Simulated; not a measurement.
## Tl⁺: atomic calculation

Tl⁺ (Z = 81, 80 electrons) in the configuration [Xe] 4f14 5d10 6s1 6p1 (6p1/2: 1). Computed at this level: Dirac Kohn-Sham, relativistic LDA (MacDonald-Vosko exchange, VWN5 correlation), spin-unpolarised, spherical densities, finite nucleus (the in-house radial solver).

## Input
```
Z 81
configuration [Xe] 4f14 5d10 6s1 6p1 6p0
relativity Dirac
functional lda_x_rel,vwn5
spin unpolarised
j_filling energy
nucleus finite rms 5.4759 fm
c 137.035999084
```

Energies in input and log are in hartree, lengths in bohr (the nuclear radius in fm).

Hardware: 1 CPU thread, shared host.

## Log
```
1s1/2   1   2.0000       -3117.09213224
2s1/2   1   2.0000        -555.48863264
2p1/2   1   2.0000        -533.82909607
2p3/2   1   4.0000        -458.97682968
3s1/2   1   2.0000        -132.89670551
3p1/2   1   2.0000        -123.01399448
3p3/2   1   4.0000        -106.35547746
3d3/2   1   4.0000         -89.88351557
3d5/2   1   6.0000         -86.30370667
4s1/2   1   2.0000         -29.87818977
4p1/2   1   2.0000         -25.59997651
4p3/2   1   4.0000         -21.53849071
4d3/2   1   4.0000         -14.50670310
4d5/2   1   6.0000         -13.74466959
4f5/2   1   6.0000          -4.62412030
4f7/2   1   8.0000          -4.45512080
5s1/2   1   2.0000          -5.10651110
5p1/2   1   2.0000          -3.66039551
5p3/2   1   4.0000          -2.91697273
5d3/2   1   4.0000          -0.94355944
5d5/2   1   6.0000          -0.86141809
6s1/2   1   1.0000          -0.64339510
6p1/2   1   1.0000          -0.37869606
6p3/2   1   0.0000          -0.32083063
Etot -20229.62139715894
Ekin 23323.3656251299
Encl -51039.46779564273
Eh 7813.941688180353
Exc -327.46091482645693
err 1.5482850943432343e-08
it 14
```

## Orbitals

```tsv
orbital	occupation	energy (eV)	⟨r⟩ (bohr)	outer maximum (bohr)
1s	2	−84820.4	0.01640	0.0101
2s	2	−15115.6	0.06836	0.0586
2p1/2	2	−14526.2	0.05612	0.0430
2p3/2	4	−12489.4	0.06486	0.0505
3s	2	−3616.3	0.1777	0.165
3p1/2	2	−3347.4	0.1679	0.154
3p3/2	4	−2894.1	0.1839	0.169
3d3/2	4	−2445.9	0.1598	0.131
3d5/2	6	−2348.4	0.1646	0.135
4s	2	−813.027	0.3928	0.371
4p1/2	2	−696.611	0.3941	0.368
4p3/2	4	−586.092	0.4285	0.399
4d3/2	4	−394.748	0.4340	0.391
4d5/2	6	−374.012	0.4451	0.400
5s	2	−138.955	0.8792	0.810
4f5/2	6	−125.829	0.4645	0.355
4f7/2	8	−121.230	0.4710	0.360
5p1/2	2	−99.604	0.9423	0.851
5p3/2	4	−79.375	1.037	0.929
5d3/2	4	−25.676	1.347	1.10
5d5/2	6	−23.440	1.401	1.13
6s	1	−17.508	2.363	2.04
6p1/2	1	−10.305	2.921	2.44
6p3/2	0	−8.730	3.261	2.74
```

## Slater integrals of the outer shells (hartree)

| integral | value |
| --- | --- |
| F0(6p1/2,6p1/2) | 0.3092 |
| F2(6p1/2,6p1/2) | 0.1660 |
| F0(6p1/2,6s1/2) | 0.3388 |
| G1(6p1/2,6s1/2) | 0.2210 |
| F0(6p1/2,5d5/2) | 0.3801 |
| F2(6p1/2,5d5/2) | 0.1272 |
| G1(6p1/2,5d5/2) | 0.0681 |
| G3(6p1/2,5d5/2) | 0.0514 |
| F0(6p1/2,5d3/2) | 0.3821 |
| F2(6p1/2,5d3/2) | 0.1228 |
| G1(6p1/2,5d3/2) | 0.0596 |
| G3(6p1/2,5d3/2) | 0.0462 |
| F0(6p1/2,6p3/2) | 0.2913 |
| F2(6p1/2,6p3/2) | 0.1549 |
| G0(6p1/2,6p3/2) | 0.2823 |
| G2(6p1/2,6p3/2) | 0.1525 |
| F0(6s1/2,6s1/2) | 0.3815 |
| F0(6s1/2,5d5/2) | 0.4513 |
| G2(6s1/2,5d5/2) | 0.1048 |
| F0(6s1/2,5d3/2) | 0.4547 |

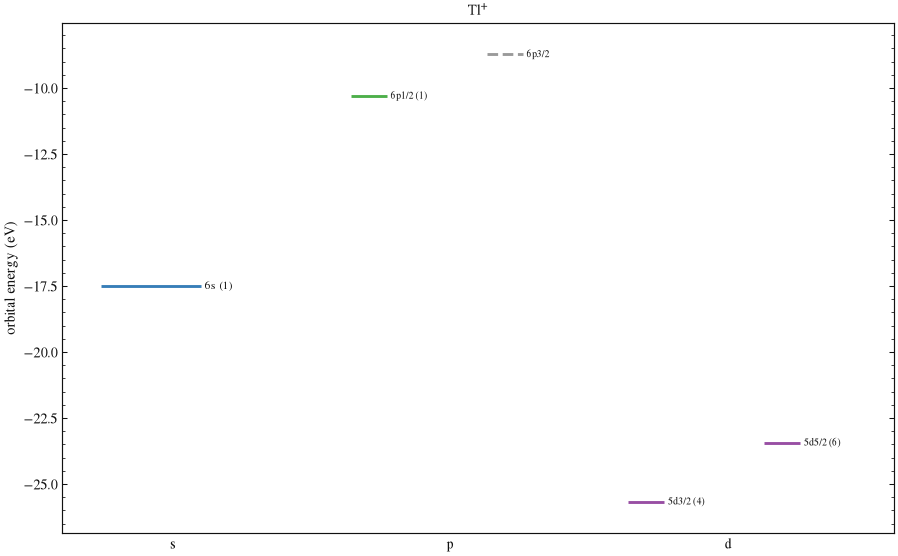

Fig. 1: The outer levels are drawn by angular momentum (occupations in brackets, the lower j at the left of each column, empty levels dashed). The highest occupied level is 6p1/2 at −10.3 eV. From the top down the occupied levels run 6p1/2 (−10.3 eV), 6s (−17.5 eV), 5d5/2 (−23.4 eV), 5d3/2 (−25.7 eV). The lowest empty level drawn is 6p3/2 at −8.73 eV. Spin-orbit splittings: 6p 1.57 eV, 5d 2.24 eV.

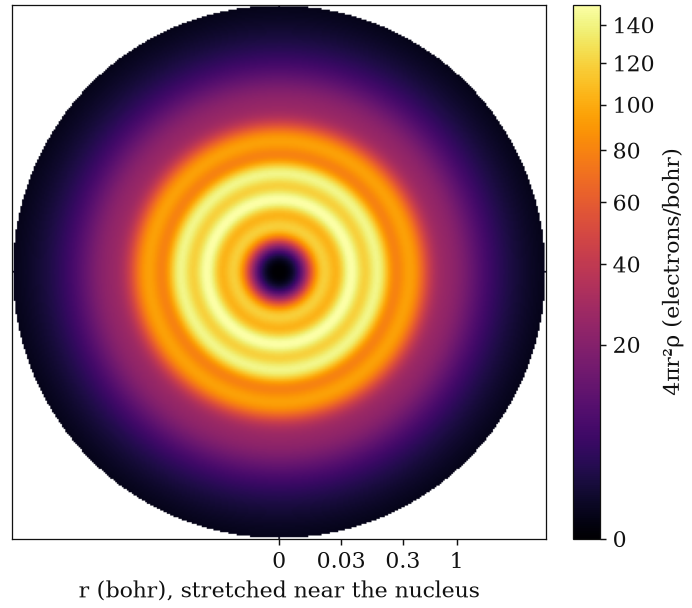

Fig. 2: The radial density 4πr²ρ as a disc about the nucleus, with the radius drawn as r to the power 0.3. There are 4 maxima, at r = 0.0110, 0.0504, 0.140 and 0.360 bohr, parted by minima at 0.0217, 0.0896 and 0.255 bohr, inside which lie 2.0, 11.0 and 30.0 electrons. The configuration has 6 principal shells, so not every shell has a maximum of its own.

## Results in brief

| quantity | value |
| --- | --- |
| outcome | converged |
| total energy | −20229.6214 hartree |
| kinetic energy | 23323.3656 hartree |
| electron–nucleus energy | −51039.4678 hartree |
| Hartree energy | 7813.9417 hartree |
| exchange–correlation energy | −327.460915 hartree |
| radius at density 0.001 e/bohr³ | 4.16 bohr |
| SCF iterations | 14 |

Time and hardware: the run behind this needed 0.24 s (wall time) on one thread (processor not recorded).
